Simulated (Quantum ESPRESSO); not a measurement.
# KCl: infrared lines

KCl (space group Pm3̄m, No. 221); a = 3.635 Å. The modes were computed with LDA in Quantum ESPRESSO (a plane-wave cutoff of 980 eV and 6 × 6 × 6 k-points), at the computed lattice constants. Each line is drawn with a width of 4 cm⁻¹, chosen for the plot; the lines are those of transverse modes, and the longitudinal ones of polar modes lie higher.

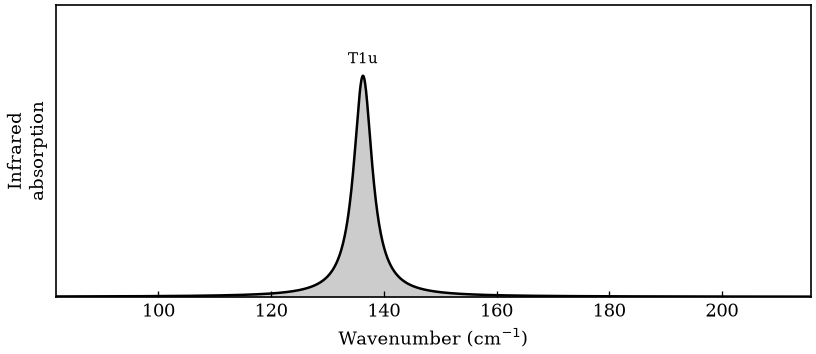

With two atoms in the primitive cell there are 3 optical modes. The two transverse ones lie at 136.3 cm⁻¹; the longitudinal one is lifted by its electric field.

KCl normally takes another structure (Fm3̄m).

Wall times in the study that this comes from, which may hold more runs than are used here (LDA, KCl, 2 atoms, k-mesh 6×6×6, cutoff 72 Ry), on shared hosts:

| program | run | hardware | wall time |
| --- | --- | --- | --- |
| Quantum ESPRESSO's pw.x | SCF | 2 MPI ranks of Intel Xeon Platinum 8375C at 2.90GHz (Ice Lake) | 6.2 s |
| Quantum ESPRESSO's ph.x | phonons by linear response | 2 MPI ranks of Intel Xeon Platinum 8375C at 2.90GHz (Ice Lake) | 4.7 min |
| Quantum ESPRESSO's dynmat.x | zone-centre modes, IR and Raman | 1 thread of Intel Xeon Platinum 8375C at 2.90GHz (Ice Lake) | 0.62 s |

Each time is that of one step. Some steps read the files of earlier runs, which need not all be listed here.

[This study's Quantum ESPRESSO runs used a patched development version (8.0dev).]
